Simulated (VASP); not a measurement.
## Core levels calculation of FeO (part 1 of 2)

System: FeO (Fm-3m, 2 atoms in the cell).
Method: Kohn-Sham DFT of a periodic cell, PBEsol, DFT+U, VASP PAW PBE potentials, recommended, spin-polarised (VASP 6.6.1).

The structure derives from an entry of the Crystallography Open Database.

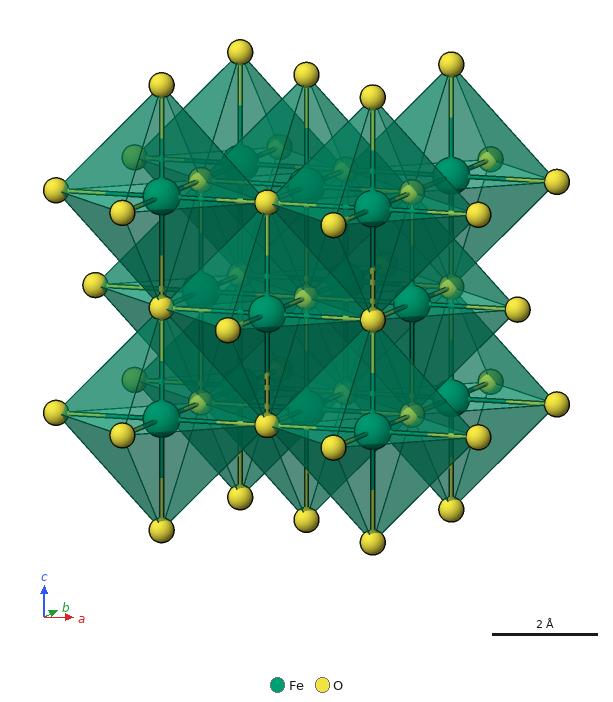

Fig. 1: The structure (polyhedral view of the cell 4 times as large as that of the calculation, set on its symmetry axes, seen slightly off an axis; polyhedra are completed across the faces of the cell).

## INCAR
```
  PREC = Accurate
  ENCUT = 520
  EDIFF = 1E-7
  ISMEAR = -1
  SIGMA = 0.05
  LREAL = F
  LASPH = T
  NELM = 100
  ALGO = Normal
  ISIF = 2
  LWAVE = F
  LCHARG = F
  ISPIN = 2
  MAGMOM = 4 0
  LORBIT = 11
  LMAXMIX = 4
  LDAU = T
  LDAUTYPE = 2
  LDAUL = 2 -1
  LDAUU = 4 0
  LDAUJ = 0 0
  LDAUPRINT = 1
  GGA = PS
  ICORELEVEL = 1
```

## KPOINTS
```
regular mesh
0
Gamma
  13 13 13
```

## POSCAR
```
FeO
1.0
    0.0000000000      2.1554000000      2.1554000000
    2.1554000000      0.0000000000      2.1554000000
    2.1554000000      2.1554000000      0.0000000000
Fe O
1 1
Direct
    0.0000000000      0.0000000000      0.0000000000
    0.5000000000      0.5000000000      0.5000000000
```

Run as:
```bash
cat potpaw_PBE.64/Fe/POTCAR potpaw_PBE.64/O/POTCAR > POTCAR
mpirun -np 1 vasp_std > vasp.out
```

## OSZICAR
```
N       E                     dE             d eps       ncg     rms          rms(c)
DAV:   1     0.812815805569E+02    0.81282E+02   -0.75605E+03  4512   0.131E+03
DAV:   2    -0.103138109758E+02   -0.91595E+02   -0.79907E+02  4704   0.252E+02
DAV:   3    -0.163901548275E+02   -0.60763E+01   -0.59665E+01  4978   0.776E+01
DAV:   4    -0.164545562710E+02   -0.64401E-01   -0.64337E-01  4851   0.775E+00
DAV:   5    -0.164551367560E+02   -0.58049E-03   -0.58048E-03  4858   0.774E-01    0.166E+01
DAV:   6    -0.141756144514E+02    0.22795E+01   -0.21029E+01  5568   0.837E+01    0.226E+01
DAV:   7    -0.138826374341E+02    0.29298E+00   -0.18845E+00  5414   0.337E+01    0.110E+01
DAV:   8    -0.138766402103E+02    0.59972E-02   -0.21363E-01  5376   0.526E+00    0.593E+00
DAV:   9    -0.138604334322E+02    0.16207E-01   -0.16244E-02  5128   0.177E+00    0.580E-01
DAV:  10    -0.138608962853E+02   -0.46285E-03   -0.51838E-03  5661   0.897E-01    0.995E-02
DAV:  11    -0.138609631283E+02   -0.66843E-04   -0.28246E-04  5383   0.280E-01    0.646E-02
DAV:  12    -0.138609915810E+02   -0.28453E-04   -0.13165E-05  5451   0.511E-02    0.246E-02
DAV:  13    -0.138610036613E+02   -0.12080E-04   -0.71804E-06  5408   0.348E-02    0.589E-03
DAV:  14    -0.138610043897E+02   -0.72842E-06   -0.14151E-06  5039   0.132E-02    0.402E-03
DAV:  15    -0.138610045182E+02   -0.12852E-06   -0.59190E-08  2819   0.380E-03    0.127E-03
DAV:  16    -0.138610044892E+02    0.29049E-07   -0.20236E-08  2249   0.190E-03
   1 F= -.13861004E+02 E0= -.13856128E+02  d E =-.975204E-02  mag=     4.0048
```

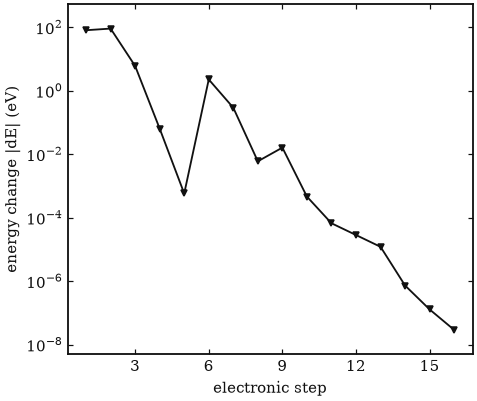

Fig. 2: Convergence of the self-consistent field: energy change |dE| against the electronic step. It takes 16 electronic steps. The density is held fixed in the first few steps, and dE rises again when its update begins.

## Parts of OUTCAR
```
PREC = Accurate
   ENCUT = 520
   EDIFF = 1E-7
   ISMEAR = -1
   LREAL = F
   LASPH = T
   NELM = 100
   ISIF = 2
   ISPIN = 2
   LORBIT = 11
   GGA = PS

 ion  position               nearest neighbor table
   1  0.000  0.000  0.000-   2 2.16   2 2.16   2 2.16   2 2.16   2 2.16   2 2.16
   2  0.500  0.500  0.500-   1 2.16   1 2.16   1 2.16   1 2.16   1 2.16   1 2.16

  LATTYP: Found a face centered cubic cell.
 ALAT       =     4.3108000000

  Lattice vectors:

 A1 = (   0.0000000000,   2.1554000000,   2.1554000000)
 A2 = (   2.1554000000,   0.0000000000,   2.1554000000)
 A3 = (   2.1554000000,   2.1554000000,   0.0000000000)

Analysis of symmetry for initial positions (statically):
=====================================================================
 Subroutine PRICEL returns:
 Original cell was already a primitive cell.

 Routine SETGRP: Setting up the symmetry group for a
 face centered cubic supercell.

 Subroutine GETGRP returns: Found 48 space group operations
 (whereof 48 operations were pure point group operations)
 out of a pool of 48 trial point group operations.

The static configuration has the point symmetry O_h .

Analysis of symmetry for dynamics (positions and initial velocities):
=====================================================================
 Subroutine PRICEL returns:
 Original cell was already a primitive cell.

 Routine SETGRP: Setting up the symmetry group for a
 face centered cubic supercell.

 Subroutine GETGRP returns: Found 48 space group operations
 (whereof 48 operations were pure point group operations)
 out of a pool of 48 trial point group operations.

The dynamic configuration has the point symmetry O_h .

Analysis of structural, dynamic, and magnetic symmetry:
=====================================================================
 Subroutine PRICEL returns:
 Original cell was already a primitive cell.

 Routine SETGRP: Setting up the symmetry group for a
 face centered cubic supercell.

 Subroutine GETGRP returns: Found 48 space group operations
 (whereof 48 operations were pure point group operations)
 out of a pool of 48 trial point group operations.

The overall configuration has the point symmetry O_h .

 Subroutine INISYM returns: Found 48 space group operations
 (whereof 48 operations are pure point group operations),
 and found     1 'primitive' translations

----------------------------------------------------------------------------------------

                                     Primitive cell

  volume of cell :      20.0269

  direct lattice vectors                    reciprocal lattice vectors
     0.000000000  2.155400000  2.155400000    -0.231975503  0.231975503  0.231975503
     2.155400000  0.000000000  2.155400000     0.231975503 -0.231975503  0.231975503
     2.155400000  2.155400000  0.000000000     0.231975503  0.231975503 -0.231975503

  length of vectors
     3.048195912  3.048195912  3.048195912     0.401793358  0.401793358  0.401793358

  position of ions in fractional coordinates (direct lattice)
     0.000000000  0.000000000  0.000000000
     0.500000000  0.500000000  0.500000000

  ion indices of the primitive-cell ions
   primitive index   ion index
                 1           1
                 2           2

----------------------------------------------------------------------------------------

 KPOINTS: regular mesh

Automatic generation of k-mesh.
 Grid dimensions read from file:
 generate k-points for:   13   13   13

 Generating k-lattice:

  Cartesian coordinates                     Fractional coordinates (reciprocal lattice)
    -0.017844269  0.017844269  0.017844269     0.076923077  0.000000000  0.000000000
     0.017844269 -0.017844269  0.017844269     0.000000000  0.076923077  0.000000000
     0.017844269  0.017844269 -0.017844269     0.000000000  0.000000000  0.076923077

  Length of vectors
     0.030907181  0.030907181  0.030907181

  Shift w.r.t. Gamma in fractional coordinates (k-lattice)
     0.000000000  0.000000000  0.000000000

 Subroutine IBZKPT returns following result:
 ===========================================

 Found     84 irreducible k-points:

 Following reciprocal coordinates:
            Coordinates               Weight
  0.000000  0.000000  0.000000      1.000000
  0.076923  0.000000  0.000000      8.000000
  0.153846  0.000000  0.000000      8.000000
  0.230769  0.000000  0.000000      8.000000
  0.307692  0.000000  0.000000      8.000000
  0.384615  0.000000  0.000000      8.000000
  0.461538  0.000000  0.000000      8.000000
  0.076923  0.076923  0.000000      6.000000
  0.153846  0.076923  0.000000     24.000000
  0.230769  0.076923  0.000000     24.000000
  0.307692  0.076923  0.000000     24.000000
  0.384615  0.076923  0.000000     24.000000
  0.461538  0.076923  0.000000     24.000000
 -0.461538  0.076923  0.000000     24.000000
 -0.384615  0.076923  0.000000     24.000000
 -0.307692  0.076923  0.000000     24.000000
 -0.230769  0.076923  0.000000     24.000000
 -0.153846  0.076923  0.000000     24.000000
 -0.076923  0.076923  0.000000     12.000000
  0.153846  0.153846  0.000000      6.000000
  0.230769  0.153846  0.000000     24.000000
  0.307692  0.153846  0.000000     24.000000
  0.384615  0.153846  0.000000     24.000000
  0.461538  0.153846  0.000000     24.000000
 [... further k-points ...]
   k-points           NKPTS =     84   k-points in BZ     NKDIM =     84   number of bands    NBANDS=     13
   number of dos      NEDOS =    301   number of ions     NIONS =      2
   total plane-waves  NPLWV =  13824
   dimension x,y,z NGX =    24 NGY =   24 NGZ =   24
   dimension x,y,z NGXF=    48 NGYF=   48 NGZF=   48
   ions per type =               1   1
   NGX,Y,Z   is equivalent  to a cutoff of  13.09, 13.09, 13.09 a.u.
   NGXF,Y,Z  is equivalent  to a cutoff of  26.18, 26.18, 26.18 a.u.
 SYSTEM =  unknown system
   PREC   = accura    normal or accurate (medium, high low for compatibility)
   ISTART =      0    job   : 0-new  1-cont  2-samecut
   ICHARG =      2    charge: 1-file 2-atom 10-const
   ISPIN  =      2    spin polarized calculation?
   LNONCOLLINEAR =      F non collinear calculations
   LSORBIT =      F    spin-orbit coupling
   LASPH  =      T    aspherical Exc in radial PAW
   ENCUT  =  520.0 eV  38.22 Ry    6.18 a.u.   5.67  5.67  5.67*2*pi/ulx,y,z
   NELM   =    100;   NELMIN=  2; NELMDL= -5     # of ELM steps
   EDIFF  = 0.1E-06   stopping-criterion for ELM
   LREAL  =      F    real-space projection
   EDIFFG = 0.1E-05   stopping-criterion for IOM
   NSW    =      0    number of steps for IOM
   IBRION =     -1    ionic relax: 0-MD 1-quasi-New 2-CG
   NFREE  =      0    steps in history (QN), initial steepest desc. (CG)
   ISIF   =      2    stress and relaxation
   ISYM   =      2    0-nonsym 1-usesym 2-fastsym
   POTIM  = 0.5000    time-step for ionic-motion
   TEBEG  =    0.0;   TEEND  =   0.0 temperature during run
   PSTRESS=    0.0 pullay stress
   NELECT =      14.0000    total number of electrons
   NUPDOWN=      -1.0000    fix difference up-down
   EMIN   =  10.00;   EMAX   =-10.00  energy-range for DOS
   EFERMI =   0.00;   METHOD = LEGACY
   ISMEAR =    -1;   SIGMA  =   0.05  broadening in eV -4-tet -1-fermi 0-gaus
   EFERMI_NEDOS =   21; number of points for ismear=-14 and -15
   IALGO  =     38    algorithm
   IMIX   =      4    mixing-type and parameters
     AMIX     =   0.40;   BMIX     =  1.00
     AMIX_MAG =   1.60;   BMIX_MAG =  1.00
  volume/ion in A,a.u.               =      10.01        67.57
  Fermi-wavevector in a.u.,A,eV,Ry     =   1.452935  2.745650 28.722187  2.111021
  Thomas-Fermi vector in A             =   2.570260
   LORBIT       =     11    0 simple, 1 ext, 2 COOP (PROOUT), +10 PAW based schemes
 LDA+U is selected, type is set to LDAUTYPE =  2
   angular momentum for each species LDAUL =     2   -1
   U (eV)           for each species LDAUU =   4.0  0.0
   J (eV)           for each species LDAUJ =   0.0  0.0
   GGA     = PS    functional components
   LHFCALC =     F    Hartree Fock is set to
   AEXX    =    0.0000 exact exchange contribution
   IVDW    =     0    specifies the selected vdW correction
   LEPSILON=     F    determine dielectric tensor
   LRPA    =     F    only Hartree local field effects (RPA)
 spin polarized calculation
  energy-cutoff  :      520.00
  volume of cell :       20.03
 maximum number of plane-waves:       550
   NGX = 11   NGY = 11   NGZ = 11

atom =   1  type =  1  l = 2

 onsite density matrix

spin component  1

  0.9672  0.0000 -0.0000 -0.0000 -0.0000
  0.0000  0.9672  0.0000 -0.0000 -0.0000
 -0.0000  0.0000  1.0155 -0.0000 -0.0000
 -0.0000 -0.0000 -0.0000  0.9672 -0.0000
 -0.0000 -0.0000 -0.0000 -0.0000  1.0155

spin component  2

  0.3129 -0.0000 -0.0000  0.0000  0.0000
 -0.0000  0.3129 -0.0000  0.0000  0.0000
 -0.0000 -0.0000  0.1135  0.0000  0.0000
  0.0000  0.0000  0.0000  0.3129  0.0000
  0.0000  0.0000  0.0000  0.0000  0.1135

 occupancies and eigenvectors
```

Run time: the VASP run behind this (2 atoms in its input) took 55 s on one MPI rank of AMD EPYC 7R43 (Zen 3). The host was shared with other jobs.
